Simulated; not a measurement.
**GaSb: density, localisation and related maps**

```
CELL_PARAMETERS angstrom
3.11093 0.00000 3.11093
-3.11093 0.00000 3.11093
0.00000 -5.88553 0.00000
ATOMIC_POSITIONS crystal
Ga 0.00000 0.00000 0.00000
Ga 0.50000 0.50000 0.50000
Sb 0.00000 0.50000 0.75000
Sb 0.50000 0.00000 0.25000
```

Space group I-4m2; changed on purpose from its base cell (strain +e along x and -e along y +0.0000, strain +e along z and -e/2 along x and y -0.0367); PAW files of the earlier set (soft_1).

Theory: DFT PBEsol, scalar-relativistic, plane waves, PAW.

The density is the valence pseudo-density of a PAW calculation; it isn't the true density close to the nuclei.

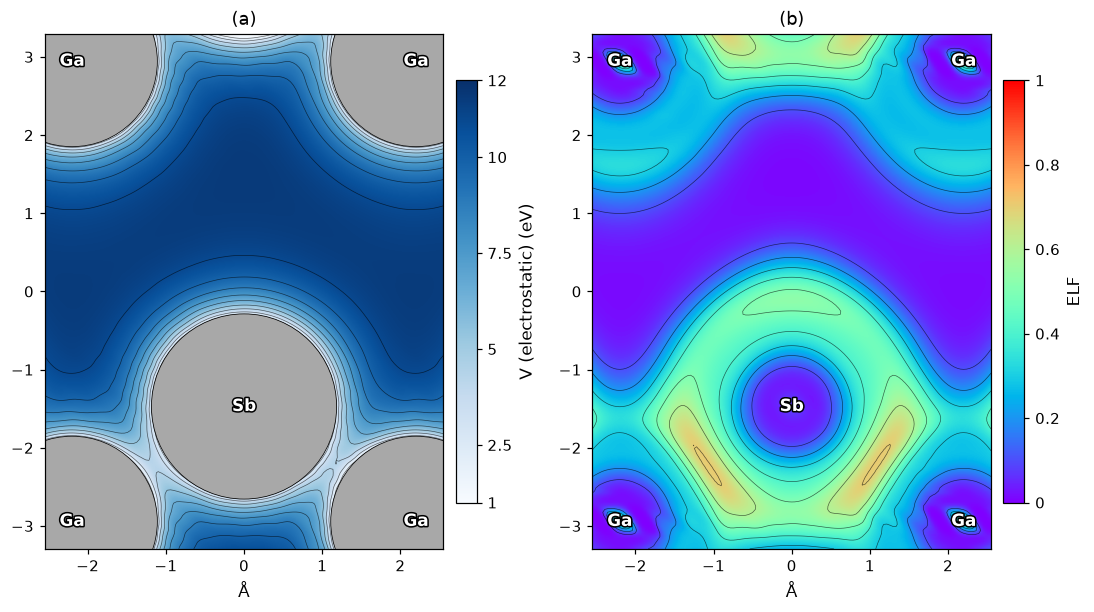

Figure 1. (a) electrostatic potential (local pseudopotential plus Hartree) felt by an electron; (b) electron localisation function on the (010) plane of the conventional cell. Grey discs cover the atomic cores in the potential map.

Q: Describe what can be read from this map.

A: The section cuts through Ga and Sb sites.
Ga–Sb (2.65 Å): the ELF peaks at about 0.70 between the atoms.
Outside the cores the potential energy rises away from the atoms and is highest about 2.6 Å from the nearest atoms; its zero is arbitrary.

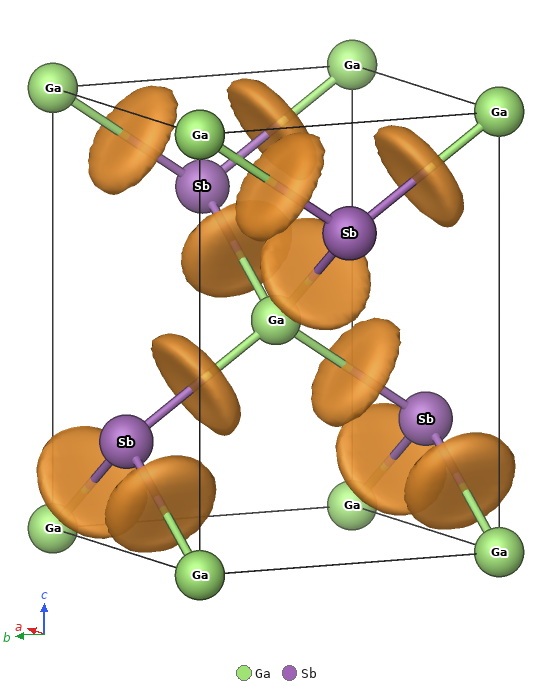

Figure 2. Isosurface of the ELF at 0.6 (orange), seen at an oblique angle. Only the valence region is drawn (cores and ρ < 0.01 e/Å³ removed). Sticks mark near contacts.

Q: Describe the localisation domains.

A: The surface consists of eight regions between bonded Ga–Sb atoms (shared pairs), counted in one cell of 4 atoms. Any copies at cell faces, edges or corners count once.

Timing: the PBEsol single point behind this (2 atoms in its input) took 35 s of wall time on one thread of Arm Neoverse N1, with a peak memory of 0.44 GiB. Command: `dft run input.yaml --threads 1 --pin off --max-ram 2048MiB --backend cpu --events-out ev --progress --plain --runs-dir out`. The host was shared with other jobs. The program was a development build.
